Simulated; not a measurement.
# SiO2 (P3_121): C_Si, q = −1

Aim: the structure, spin and electronic states of C_Si in SiO2 (P3_121) with charge −1. The model is a cell of 72 host atoms with 1 Si taken out and 1 C put in.

Calculated with an electronic-structure code; plane-wave PAW DFT, r2SCAN; relaxation and single points of a defect supercell at fixed charge in a uniform background.

## Step 1: Starting point

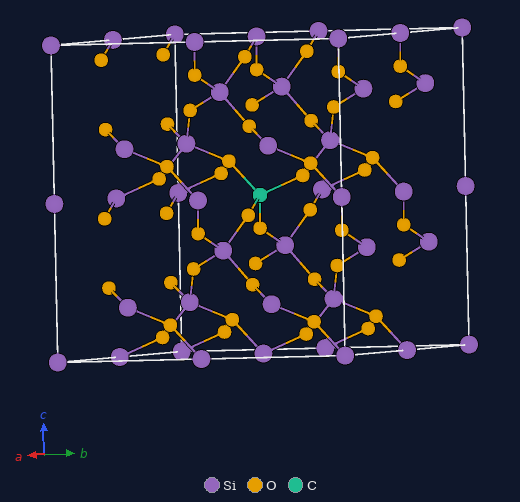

The cell as given, slightly off an axis (silicon purple, oxygen orange, carbon teal). Bonds to atoms that aren't drawn are left out. Some periodic images of atoms are drawn too.

The cell holds 72 atoms: 23 Si, 48 O and 1 C. Cell: a = 9.842 Å, b = 9.842 Å, c = 10.833 Å, α = 90.0°, β = 90.0°, γ = 120.0°. It derives from SiO2 (space group P3_121). Nearest the centre at fractional (0.266, 0.266, 0.500): C10 at 0.00 Å, O9 at 1.61 Å, O14 at 1.61 Å, O16 at 1.62 Å, O4 at 1.62 Å, Si30 at 3.06 Å, Si38 at 3.06 Å, Si12 at 3.06 Å. The cell carries charge −1.

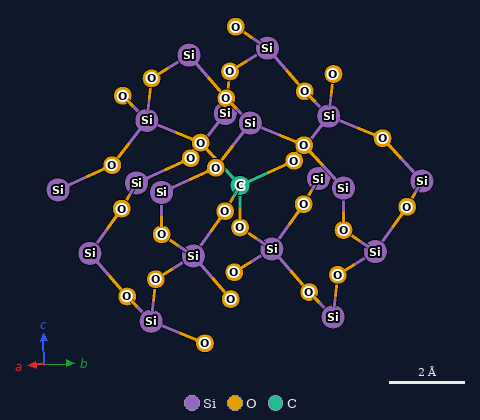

The atoms within 5 Å of the centre.

Coordinates:

```xyz
72
Lattice="9.8422 0.0000 0.0000 -4.9211 8.5236 0.0000 0.0000 0.0000 10.8331" Properties=species:S:1:pos:R:3 pbc="T T T"
Si    1.3066    2.2631    0.0000
Si   -1.1539    1.9987    3.6110
Si    2.3079    0.0000    1.8055
O     0.3072    1.7610    4.2497
O     0.7818    3.6474    0.6387
O    -1.0891    3.1152    2.4442
O     1.3715    1.1466    1.1668
O     3.2424    0.6144    2.9723
O     2.7678    2.5008    4.7778
C     1.3066    2.2631    5.4165
Si   -1.1539    1.9987    9.0276
Si    2.3079    0.0000    7.2220
O     0.3072    1.7610    9.6663
O     0.7818    3.6474    6.0552
O    -1.0891    3.1152    7.8608
O     1.3715    1.1466    6.5833
O     3.2424    0.6144    8.3889
O     2.7678    2.5008   10.1944
Si   -1.1539    6.5249    0.0000
Si   -3.6145    6.2605    3.6110
Si   -0.1527    4.2618    1.8055
O    -2.1533    6.0228    4.2497
O    -1.6787    7.9092    0.6387
O    -3.5496    7.3770    2.4442
O    -1.0891    5.4084    1.1668
O     0.7818    4.8762    2.9723
O     0.3072    6.7626    4.7778
Si   -1.1539    6.5249    5.4165
Si   -3.6145    6.2605    9.0276
Si   -0.1527    4.2618    7.2220
O    -2.1533    6.0228    9.6663
O    -1.6787    7.9092    6.0552
O    -3.5496    7.3770    7.8608
O    -1.0891    5.4084    6.5833
O     0.7818    4.8762    8.3889
O     0.3072    6.7626   10.1944
Si    6.2277    2.2631    0.0000
Si    3.7672    1.9987    3.6110
Si    7.2290    0.0000    1.8055
O     5.2283    1.7610    4.2497
O     5.7029    3.6474    0.6387
O     3.8320    3.1152    2.4442
O     6.2926    1.1466    1.1668
O     8.1635    0.6144    2.9723
O     7.6889    2.5008    4.7778
Si    6.2277    2.2631    5.4165
Si    3.7672    1.9987    9.0276
Si    7.2290    0.0000    7.2220
O     5.2283    1.7610    9.6663
O     5.7029    3.6474    6.0552
O     3.8320    3.1152    7.8608
O     6.2926    1.1466    6.5833
O     8.1635    0.6144    8.3889
O     7.6889    2.5008   10.1944
Si    3.7672    6.5249    0.0000
Si    1.3066    6.2605    3.6110
Si    4.7684    4.2618    1.8055
O     2.7678    6.0228    4.2497
O     3.2424    7.9092    0.6387
O     1.3715    7.3770    2.4442
O     3.8320    5.4084    1.1668
O     5.7029    4.8762    2.9723
O     5.2283    6.7626    4.7778
Si    3.7672    6.5249    5.4165
Si    1.3066    6.2605    9.0276
Si    4.7684    4.2618    7.2220
O     2.7678    6.0228    9.6663
O     3.2424    7.9092    6.0552
O     1.3715    7.3770    7.8608
O     3.8320    5.4084    6.5833
O     5.7029    4.8762    8.3889
O     5.2283    6.7626   10.1944
```

The host's dielectric constants go in as inputs: (2.49, 2.49, 2.52) for the electrons alone, (4.64, 4.64, 4.86) with the ions, computed on the host (DFPT, PBEsol, on the r2SCAN cell), and a cell off the functional's own equilibrium shifts the ionic part.

The cell's shortest repeat is 9.8 Å.

The run is spin-polarised, with the moment locked to 1 μB.

## Step 2: Geometry, r2SCAN

Each atom starts 0.05 Å or so off its site in a random direction: a symmetric start keeps its symmetry, and would miss off-centre moves and Jahn–Teller distortions. Forces are taken at one point at (¼, ¼, ¼). The cell holds 1 electron more than the neutral one, with a uniform background that keeps it neutral on the whole. The electron count is odd, so at least one spin is unpaired; this run locks the moment at 1 μB.

Input file qm1_M1.relax/input.yaml:

```yaml
crystal:
  lattice:
    - [4.92110207, 0.0, 0.0]
    - [-2.46055103, 4.2617994, 0.0]
    - [0.0, 0.0, 5.41653476]
  atoms:
    - { symbol: Si, position: [0.53102872, 0.53102872, 0.0] }
    - { symbol: Si, position: [0.0, 0.46897128, 0.66666667] }
    - { symbol: Si, position: [0.46897128, 0.0, 0.33333333] }
    - { symbol: O, position: [0.26903805, 0.413213, 0.78458424] }
    - { symbol: O, position: [0.586787, 0.85582505, 0.11791757] }
    - { symbol: O, position: [0.14417495, 0.73096195, 0.4512509] }
    - { symbol: O, position: [0.413213, 0.26903805, 0.21541576] }
    - { symbol: O, position: [0.73096195, 0.14417495, 0.5487491] }
    - { symbol: O, position: [0.85582505, 0.586787, 0.88208243] }
  supercell: [2, 2, 2]
  defects: [{ substitution: { at: 9, symbol: C } }]
total_charge: -1
basis:
  ecutwfc: 500
  xc_grid: 2
hamiltonian:
  xc: r2scan
  pseudopotentials: { kind: paw, paw: { folder: soft_1 } }
kpoints:
  mp_grid: { grid: [1, 1, 1], shift: [0.25, 0.25, 0.25] }
magnetization:
  spin_polarized: true
  initial_magnetization: 1
  spin_locking: { lock_magnetization: hard }
scf:
  occupations: { method: fixed }
  max_iter: 100
output:
  forces: true
  charged_corrections: { epsilon: [2.49, 2.49, 2.52], static_epsilon: [4.64, 4.64, 4.86] }
relax:
  f_tol: 0.02
  max_steps: 80
  random_displacement: { amplitude: 0.05, seed: 7417 }
checkpoint:
  write: "../qm1_M1.relax.run"
  compress: false
  write_wavefunctions: true
  write_every: 100000
```

On the command line:

```
$ dft run input.yaml --threads 4 --pin off --max-ram 7536MiB --backend cpu --events-out ev --progress --plain --runs-dir out
```

Numbers of over 12 decimals in the logs are rounded to 6 here.

What it wrote:

```text
[... repeated set-up lines and file paths are left out, and long positions are rounded to six places ...]
Warning: This run holds its total moment fixed (magnetization.spin_locking.lock_magnetization: hard) and mixes its density by anderson or broyden (scf.mixing.algorithm, typed or taken by auto). [...]
Engine: dft, aarch64-unknown-linux-gnu
Pseudopotentials: kind: paw
Pseudopotential: Si, paw, valence charge 4, recommended cutoff 500 eV (meta_gga), soft_1/Si.paw
Pseudopotential: O, paw, valence charge 6, recommended cutoff 500 eV (meta_gga), soft_1/O.paw
Pseudopotential: C, paw, valence charge 4, recommended cutoff 500 eV (meta_gga), soft_1/C.paw
Functional definition: r2SCAN
  parameter k0 = 0.174
  parameter k1 = 0.065
  parameter a1 = 4.9479
  exchange = r2scan_x(k0 = k0, k1 = k1, a1 = a1)
  correlation = r2scan_c
Crystal: 72 atoms, lattice volume = 908.797 Å³
Basis set: ecut = 500 eV, 23025 PW (Γ), exchange–correlation on 144×144×160 points (8 copies of the dense FFT grid, shifted against one another)
Bands: 265, of which v1, the nominal top of the filled ones, is band 193 counted from 1 (192 counted from 0)
Symmetry: 1 space group operations
k-points: 1
Non-local potential: Si, projectors of the file, l = 0: 2, l = 1: 2, l = 2: 1
Non-local potential: O, projectors of the file, l = 0: 2, l = 1: 2, l = 2: 1
Non-local potential: C, projectors of the file, l = 0: 2, l = 1: 2, l = 2: 1
PAW form: soft (Blöchl's): semilocal exchange-correlation on the pseudo side does not see the compensation charge
PAW frozen core: Si, regenerated for the run's functional (the file was generated under x = pbe(κ = 0.804, μ = 0.219515), c = pbe(β = 0.066725))
PAW frozen core: O, regenerated for the run's functional (the file was generated under x = pbe(κ = 0.804, μ = 0.219515), c = pbe(β = 0.066725))
PAW frozen core: C, regenerated for the run's functional (the file was generated under x = pbe(κ = 0.804, μ = 0.219515), c = pbe(β = 0.066725))
PAW one-centre angular grid: Si, 302 points (default); XC on 160 Gauss nodes
PAW one-centre angular grid: O, 302 points (default); XC on 160 Gauss nodes
PAW one-centre angular grid: C, 302 points (default); XC on 219 of its mesh's 2255 points in the sphere
Initial density: superposition of atomic densities (chi_scale 0.1, normalization cell, long waves kept (reshape's long-wave potential 0.18 eV rms))
Starting moments: Σ|m| = 1 μB on 72 of 72 sites
Initial wavefunctions: pseudopotential atomic-orbital guess
Functional: x = r2scan, c = r2scan; τ floored in thin density (d = 2e-4 eV/Å³)
SCF iter   1: F=—  HF=-42339.751088 eV  |F-HF|=—  |Δ(HF+E_count)|=         —  Δρ=6.33e-2 (↑6.21e-2 ↓6.33e-2)  dr2=1.31e2  dr2_τ=3.91e0  dr2_m=3.31e-2  M=1.000 μB ∫|m|=1.004 μB  β_m=1.20  ethr=3.10e-3  ⟨swp⟩=6.0  Hψ=1734  notcnv=0  defer=140
preconditioner: auto → Resta (q_TF=auto, 2.364 Å⁻¹)  ε∞=2.9  [insulator: Δε(μ)=0.390 eV  Ē_g=15.023 eV  n_scr=212 (ndim 8)  ℏωp=20.9 eV  f_vac=0.006  ε∞_Penn≈2.9]
spin=Collinear: Resta preconditioning applied to the charge; magnetization (m = ρ↑ − ρ↓) channel mixes plain (no charge-response kernel on spin).
SCF iter   2: F=—  HF=-42315.562988 eV  |F-HF|=—  |Δ(HF+E_count)|=    2.42e1  Δρ=3.17e-2 (↑3.17e-2 ↓3.16e-2)  dr2=3.39e1  dr2_τ=3.92e-1  dr2_m=6.72e-2  M=1.000 μB ∫|m|=1.080 μB  β_m=1.20  ethr=3.10e-3  ⟨swp⟩=3.0  Hψ=950  notcnv=0  defer=138  κ⁻¹=1.0e0(r=1)
SCF iter   3: F=—  HF=-42313.232944 eV  |F-HF|=—  |Δ(HF+E_count)|=    2.33e0  Δρ=1.63e-2 (↑1.62e-2 ↓1.63e-2)  dr2=5.03e0  dr2_τ=8.82e-2  dr2_m=2.44e-2  M=1.000 μB ∫|m|=1.193 μB  β_m=1.20  ethr=3.10e-3  ⟨swp⟩=3.0  Hψ=919  notcnv=0  defer=136  κ⁻¹=6.0e-2(r=2)
SCF iter   4: F=—  HF=-42313.947823 eV  |F-HF|=—  |Δ(HF+E_count)|=   7.15e-1  Δρ=1.00e-2 (↑1.00e-2 ↓1.00e-2)  dr2=1.58e0  dr2_τ=3.67e-2  dr2_m=5.01e-3  M=1.000 μB ∫|m|=1.115 μB  β_m=1.20  ethr=1.31e-3  ⟨swp⟩=2.0  Hψ=478  notcnv=0  defer=140  κ⁻¹=9.0e-3(r=3)
SCF iter   5: F=—  HF=-42314.244852 eV  |F-HF|=—  |Δ(HF+E_count)|=   2.97e-1  Δρ=1.88e-3 (↑1.88e-3 ↓1.86e-3)  dr2=8.23e-2  dr2_τ=1.78e-3  dr2_m=3.34e-3  M=1.000 μB ∫|m|=1.107 μB  β_m=1.20  ethr=4.09e-4  ⟨swp⟩=3.0  Hψ=648  notcnv=0  defer=141  κ⁻¹=1.4e-3(r=4)
SCF iter   6: F=—  HF=-42314.278592 eV  |F-HF|=—  |Δ(HF+E_count)|=   3.37e-2  Δρ=1.01e-3 (↑9.53e-4 ↓1.01e-3)  dr2=2.48e-2  dr2_τ=5.63e-4  dr2_m=2.93e-4  M=1.000 μB ∫|m|=1.109 μB  β_m=1.20  ethr=2.14e-5  ⟨swp⟩=2.5  Hψ=840  notcnv=0  defer=141  κ⁻¹=2.4e-4(r=5)
SCF iter   7: F=—  HF=-42314.290095 eV  |F-HF|=—  |Δ(HF+E_count)|=   1.15e-2  Δρ=5.48e-4 (↑5.32e-4 ↓5.48e-4)  dr2=6.22e-3  dr2_τ=1.56e-4  dr2_m=1.49e-4  M=1.000 μB ∫|m|=1.113 μB  β_m=1.20  ethr=6.45e-6  ⟨swp⟩=3.0  Hψ=713  notcnv=0  defer=141  κ⁻¹=3.9e-5(r=6)
SCF iter   8: F=—  HF=-42314.294800 eV  |F-HF|=—  |Δ(HF+E_count)|=   4.71e-3  Δρ=3.01e-4 (↑3.01e-4 ↓2.86e-4)  dr2=2.05e-3  dr2_τ=4.31e-5  dr2_m=3.50e-5  M=1.000 μB ∫|m|=1.111 μB  β_m=1.20  ethr=1.62e-6  ⟨swp⟩=3.0  Hψ=767  notcnv=0  defer=141  κ⁻¹=1.4e-5(r=7)
SCF iter   9: F=—  HF=-42314.296074 eV  |F-HF|=—  |Δ(HF+E_count)|=   1.27e-3  Δρ=1.59e-4 (↑1.45e-4 ↓1.59e-4)  dr2=6.06e-4  dr2_τ=9.04e-6  dr2_m=6.04e-6  M=1.000 μB ∫|m|=1.111 μB  β_m=1.20  ethr=5.33e-7  ⟨swp⟩=3.0  Hψ=779  notcnv=0  defer=141  κ⁻¹=3.3e-6(r=8)
SCF iter  10: F=—  HF=-42314.296486 eV  |F-HF|=—  |Δ(HF+E_count)|=   4.12e-4  Δρ=6.76e-5 (↑6.76e-5 ↓6.55e-5)  dr2=7.93e-5  dr2_τ=1.82e-6  dr2_m=1.12e-5  M=1.000 μB ∫|m|=1.111 μB  β_m=1.20  ethr=1.57e-7  ⟨swp⟩=2.5  Hψ=707  notcnv=0  defer=141  κ⁻¹=2.3e-6(r=8)
SCF iter  11: F=—  HF=-42314.296568 eV  |F-HF|=—  |Δ(HF+E_count)|=   8.15e-5  Δρ=4.43e-5 (↑4.43e-5 ↓3.17e-5)  dr2=3.37e-5  dr2_τ=6.26e-7  dr2_m=2.50e-6  M=1.000 μB ∫|m|=1.111 μB  β_m=1.20  ethr=2.06e-8  ⟨swp⟩=3.0  Hψ=713  notcnv=0  defer=141  κ⁻¹=7.1e-6(r=8)
SCF iter  12: F=—  HF=-42314.296580 eV  |F-HF|=—  |Δ(HF+E_count)|=   1.19e-5  Δρ=2.11e-5 (↑2.06e-5 ↓2.11e-5)  dr2=1.06e-5  dr2_τ=2.01e-7  dr2_m=7.82e-8  M=1.000 μB ∫|m|=1.111 μB  β_m=1.20  ethr=8.75e-9  ⟨swp⟩=3.0  Hψ=709  notcnv=0  defer=141  κ⁻¹=3.1e-6(r=8)
SCF iter  13: F=—  HF=-42314.296586 eV  |F-HF|=—  |Δ(HF+E_count)|=   6.15e-6  Δρ=1.09e-5 (↑9.76e-6 ↓1.09e-5)  dr2=2.05e-6  dr2_τ=6.24e-8  dr2_m=1.62e-7  M=1.000 μB ∫|m|=1.111 μB  β_m=1.20  ethr=2.60e-9  ⟨swp⟩=4.0  Hψ=1502  notcnv=0  κ⁻¹=3.0e-5(r=8)
SCF iter  14: F=-42314.296587 eV  HF=-42314.296587 eV  |F-HF|=1.47e-7  |Δ(HF+E_count)|=   1.38e-6  Δρ=6.45e-6 (↑6.45e-6 ↓5.13e-6)  dr2=7.49e-7  dr2_τ=1.89e-8  dr2_m=3.81e-8  M=1.000 μB ∫|m|=1.111 μB  ethr=5.31e-10  ⟨swp⟩=3.5  Hψ=1224  notcnv=0
SCF 1 converged in 14 iterations: F = -42314.296587 eV  dr2 = 7.49e-7
[...]
relax step  13: F+E_penalty+E_count = -42319.56889413 eV  Δ(F+E_penalty+E_count) = -3.507e-3 eV  max|allowed force component| = 6.073e-2 eV/Å  Δτ_max = 0.0499 Å  (9 SCF iters, dr2 threshold 5.23e-7 eV, accepted)
relax step  14: F+E_penalty+E_count = -42319.57051979 eV  Δ(F+E_penalty+E_count) = -1.626e-3 eV  max|allowed force component| = 3.306e-2 eV/Å  Δτ_max = 0.0300 Å  (7 SCF iters, dr2 threshold 2.74e-6 eV, accepted)
relax step  15: F+E_penalty+E_count = -42319.57092200 eV  Δ(F+E_penalty+E_count) = -4.022e-4 eV  max|allowed force component| = 6.634e-2 eV/Å  Δτ_max = 0.0200 Å  (9 SCF iters, accepted)
relax step  16: F+E_penalty+E_count = -42319.57131299 eV  Δ(F+E_penalty+E_count) = -3.910e-4 eV  max|allowed force component| = 1.433e-2 eV/Å  Δτ_max = 0.0060 Å  (6 SCF iters, dr2 threshold 1.30e-6 eV, accepted)
iter 1 solved again at ethr=9.01e-11 eV; its pass at ethr=3.10e-3 eV (dr2=3.47e-7 eV) is discarded
SCF iter   1: F=—  HF=-42319.571313 eV  |F-HF|=—  |Δ(HF+E_count)|=         —  Δρ=3.97e-6 (↑3.97e-6 ↓3.70e-6)  dr2=3.47e-7  dr2_τ=7.85e-9  dr2_m=7.60e-9  M=1.000 μB ∫|m|=1.097 μB  β_m=1.20  ethr=9.01e-11  ⟨swp⟩=1.0  Hψ=1212  notcnv=0  defer=136
SCF iter   2: F=—  HF=-42319.571313 eV  |F-HF|=—  |Δ(HF+E_count)|=   1.20e-7  Δρ=2.63e-6 (↑2.63e-6 ↓2.62e-6)  dr2=1.81e-7  dr2_τ=3.43e-9  dr2_m=2.32e-10  M=1.000 μB ∫|m|=1.097 μB  β_m=1.20  ethr=9.01e-11  ⟨swp⟩=2.0  Hψ=731  notcnv=0  defer=136  κ⁻¹=1.0e0(r=1)
SCF iter   3: F=-42319.571313 eV  HF=-42319.571313 eV  |F-HF|=4.58e-8  |Δ(HF+E_count)|=   1.45e-7  Δρ=1.21e-6 (↑1.21e-6 ↓1.20e-6)  dr2=4.55e-8  dr2_τ=7.56e-10  dr2_m=3.31e-10  M=1.000 μB ∫|m|=1.097 μB  ethr=2.60e-11  ⟨swp⟩=4.0  Hψ=1551  notcnv=0
SCF 17 converged in 3 iterations: F = -42319.571313 eV  dr2 = 4.55e-8
relax step  17: F+E_penalty+E_count = -42319.57131307 eV  Δ(F+E_penalty+E_count) = -8.444e-8 eV  max|allowed force component| = 1.434e-2 eV/Å  Δτ_max = 0.0000 Å  (3 SCF iters, accepted)
NSCF: frozen V_eff on 1 k-points
the band table was solved once a step of the walk had ended and its energy, with any forces and stress, was formed, with the checks that follow a solve (2937 applications of the Hamiltonian). They found nothing against the state; [...]
iter 1 solved again at ethr=1.18e-11 eV; its pass at ethr=3.10e-3 eV (dr2=4.55e-8 eV) is discarded
SCF iter   1: F=—  HF=-42319.571313 eV  |F-HF|=—  |Δ(HF+E_count)|=         —  Δρ=1.21e-6 (↑1.21e-6 ↓1.20e-6)  dr2=4.55e-8  dr2_τ=7.56e-10  dr2_m=3.31e-10  M=1.000 μB ∫|m|=1.097 μB  β_m=1.20  ethr=1.18e-11  ⟨swp⟩=1.0  Hψ=1472  notcnv=0
SCF iter   2: F=-42319.571313 eV  HF=-42319.571313 eV  |F-HF|=2.86e-8  |Δ(HF+E_count)|=   2.06e-8  Δρ=9.04e-7 (↑9.04e-7 ↓9.04e-7)  dr2=2.79e-8  dr2_τ=3.91e-10  dr2_m=1.23e-11  M=1.000 μB ∫|m|=1.097 μB  ethr=1.18e-11  ⟨swp⟩=3.0  Hψ=1070  notcnv=0
SCF 18 converged in 2 iterations: F = -42319.571313 eV  dr2 = 2.79e-8
NSCF: frozen V_eff on 1 k-points
the band table was solved once a step of the walk had ended and its energy, with any forces and stress, was formed, with the checks that follow a solve (1861 applications of the Hamiltonian). They found nothing against the state; [...]
SCF converged after 2 iterations
Stability not checked: this state was not tested for a lower state beside it, because the mixer in use, unlike msr1, does not test its closes by its own steps (another_mixer; see scf.mixing.algorithm and scf.lower_state_search)
Magnetization: 1.0000 μB (193.0000 up, 192.0000 down)
Absolute magnetization: 1.1001 μB (∫|ρ↑−ρ↓|, with the PAW one-centre terms)
Spin contamination: 0.0043 ħ² per cell (⟨S²⟩ above its minimum at these occupations)
Per-site moments (μB) at R_I (Å): [(7.4674405611108e-6, 0.663079), (0.00197351, 0.666125), (0.000126934, 0.663265), [... 69 left out ...]
Free energy (F): -42319.571313 eV
Harris-Foulkes:  -42319.571313 eV  (|F-HF|=2.86e-8)
Internal energy: -42319.571313 eV  (E = F + TS)
E sigma→0 (E₀):  -42319.571313 eV
Fermi energy:    6.346781 (↑ 6.346781, ↓ 3.985714) eV
--- Per-component energies (eV) ---
  E_band       = -1980.104907
  E_kinetic    = 9445.921718
  E_local      = -23755.061260  (includes V_loc(G=0)·N_el)
  E_nonlocal   = 2995.330696
  E_hartree    = 8729.399186
  E_xc         = -4718.230274
  E_vxc        = -6240.394780  (∫ρ·V_xc dr)
  E_paw        = -19986.951247  (= ΣΔE_a)
  E_vpaw       = -2275.649737  (= ΣTr[D̂ρ^β])
  E_aug_tail   = 0.013536  (compensation charges beyond the density's cutoff)
  E_vtau       = 390.937137  (kinetic-family band-sum trace: ∫τ·v_τ [+ j·A + Jᵃ·Aᵃ] dr)
  E_ewald      = -15026.677759
  E_core_change = -3.315909  (= ΣΔE_core)
  E_smearing   = -0.000000  (= −TS)
  E_closure    = 0.000000  (closes the sum)
  E_deformation_potential = -11.708434  (in the stress; not in F)
  Σ components = -42319.571313   (vs F -42319.571313, Δ=0.00e0)
--- Forces (eV/Å), atoms counted from 1 ---
  atom   1  Si    -0.00085027     0.00133823     0.00298380
  atom   2  Si     0.00754576     0.00078484     0.00043165
  [... 1 atom left out ...]
  atom   4  O      0.00367163    -0.00179618    -0.00005611
  [... 4 atoms left out ...]
  atom   9  O      0.00600449    -0.00182098    -0.00369381
  atom  10  C     -0.01393439     0.00692822    -0.00640170
  [... 1 atom left out ...]
  atom  12  Si     0.00189934    -0.00461047    -0.00248218
  [... 1 atom left out ...]
  atom  14  O     -0.00117991     0.00189855     0.00793648
  [... 1 atom left out ...]
  atom  16  O      0.00343956    -0.00097073     0.00198221
  [... 13 atoms left out ...]
  atom  30  Si     0.00090373     0.00429002    -0.01353470
  [... 1 atom left out ...]
  atom  32  O      0.00115132    -0.00057298     0.00004999
  [... 5 atoms left out ...]
  atom  38  Si    -0.00236104    -0.00327620     0.00317665
  [... 34 atoms left out ...]
  max |Σ_I F_I| component: 4.77e-3 eV/Å
--- Charged-cell corrections in eV (Makov–Payne, q = -1.000 e, ε = [4.640, 4.640, 4.860]) ---
  F (periodic)     = -42319.571313  (uncorrected; the corrections below are reported, never added to it)
  E_corr1          = +0.447975  (monopole, q²α_M/2ε̄L, of the cell on which ε is isotropic)
  F Makov-Payne    = -42319.123339  (F + E_corr1; no measured alignment; for a localised charge, not one spread in a band: unchecked)
  no potential alignment in this run, which stands beside a crystal: run the host's input off dft write-host-input, and read the two finished runs by dft place-levels (neither reads a slab, a wire or a sheet, whose cell leaves a vacuum)
--- Band table (eV) ---
  k-point 0 ↑: bands = ["-19.4397", "-18.3671", "-18.2534", "-18.1944", [... 257 left out ...] "14.8207", "14.8751", "14.9115", "14.9491"]
  k-point 0 ↓: bands = ["-19.2220", "-18.3656", "-18.2498", "-18.1936", [... 257 left out ...] "14.8447", "14.8887", "14.9340", "14.9607"]
--- Relaxed structure (17 steps of the walk, 17 accepted, 0 SCFs on fresh bases) ---
  F+E_penalty+E_count = -42319.57131307 eV   max|allowed force component| = 1.434e-2 eV/Å
  atoms:
    - { symbol: Si, position: [0.262050, 0.261306, -0.001958] }
    - { symbol: Si, position: [0.017531, 0.229079, 0.345007] }
    [... 1 atom left out ...]
    - { symbol: O, position: [0.140930, 0.176505, 0.396548] }
    [... 4 atoms left out ...]
    - { symbol: O, position: [0.397350, 0.259185, 0.452628] }
    - { symbol: C, position: [0.251330, 0.228372, 0.489282] }
    [... 1 atom left out ...]
    - { symbol: Si, position: [0.231904, 0.008012, 0.655543] }
    [... 1 atom left out ...]
    - { symbol: O, position: [0.271821, 0.480728, 0.519332] }
    [... 1 atom left out ...]
    - { symbol: O, position: [0.197338, 0.139356, 0.594745] }
    [... 13 atoms left out ...]
    - { symbol: Si, position: [0.233864, 0.515406, 0.650466] }
    [... 1 atom left out ...]
    - { symbol: O, position: [0.286239, 0.938226, 0.544041] }
    [... 5 atoms left out ...]
    - { symbol: Si, position: [0.487756, 0.228462, 0.340181] }
    [... 34 atoms left out ...]
```

Run time: 8.5 min. Hardware: 4 threads of Arm Neoverse V2, shared host; peak memory 3.6 GiB.

[end of part 1 of 2]

[Logs are printed without paths, hosts, clocks, repeated set-up lines and the standing remarks that a program may print on its own settings, such as how far it seeks lower states.]

[Hosts, paths, dates, database ids (printed as entryN), source tags and the programs' standing remarks are cut or masked in the printed files.]

[A defect's name tells the site on which it was built; relaxed atoms can leave that site.]

[For some hosts the program warned that the k-mesh of the response run may be too coarse for force constants and the static dielectric constant; such warnings are not shown here.]
